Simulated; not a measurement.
Consider Ta.

Input

```
crystal:
  lattice:
    - [-1.6529, 1.6529, 1.6529]
    - [1.6529, -1.6529, 1.6529]
    - [1.6529, 1.6529, -1.6529]
  atoms:
    - { symbol: Ta, position: [0.0, 0.0, 0.0] }
scf:
  occupations: { method: methfessel_paxton, width: 0.1 }
output:
  forces: true
  stress: true
  eigenvalues: true
  write_density: true
  write_potential: true
  elf: true
  volumetric_format: npy
kpoints:
  mp_grid: { grid: [18, 18, 18] }
hamiltonian:
  xc: pbe
relax:
  f_tol: 0.01
  adjacent_minimum: "off"
  cell: { stress_tol: 0.05 }
```

Launched as:

```sh
dft run input.yaml --threads 4 --pin off --max-ram 10240MiB --backend cpu --events-out ev --progress --plain --runs-dir out
```

Below, planes, directions and counts refer to the conventional cell (a = 3.32 Å, b = 3.32 Å, c = 3.32 Å, α = 90.00°, β = 90.00°, γ = 90.00°).

The fields are those of the relaxed geometry.

Space group Im-3m; computed without spin polarisation.

Computed with DFT PBE, scalar-relativistic, plane waves, PAW.

Question: What will maps of the valence pseudo-density and electron localisation function show?

Answer: Ta–Ta (2.87 Å): ρ at the midpoint is about 0.3 e/Å³; the ELF is about 0.30 at the midpoint.

Question: Metal or insulator at this level of theory?

Answer: It is metallic or semimetallic at this level of theory: no gap opens.

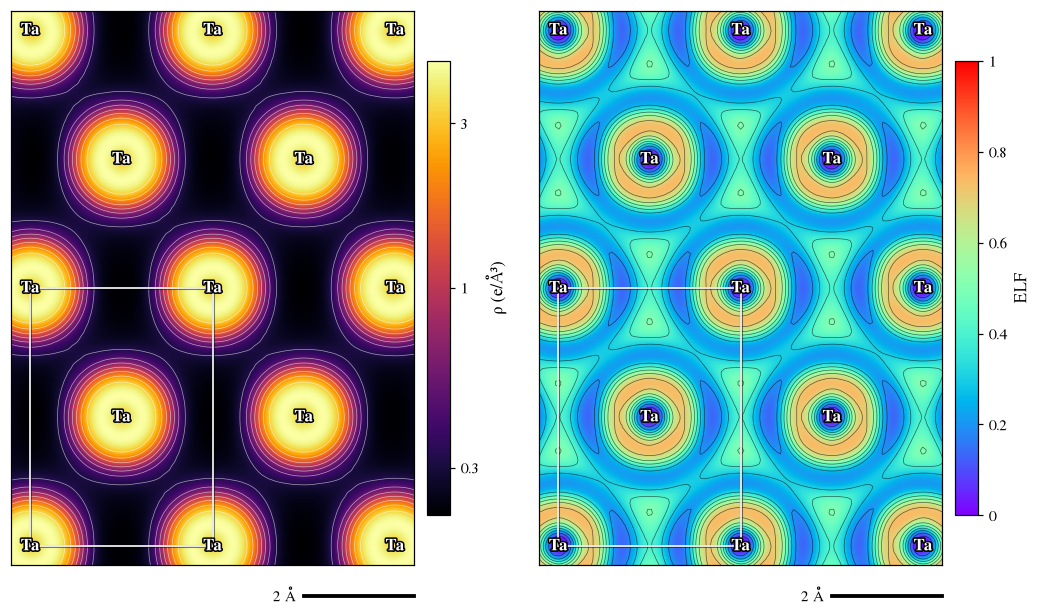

Computed valence pseudo-density and electron localisation function on the (011̄) plane of the conventional cell, in this order. 

Cost: the PBE cell relaxation behind this took 5.7 s of wall time on 4 threads of Arm Neoverse N1, with a peak memory of 0.32 GiB. The host was shared, so the time is rough. The program was a development build.
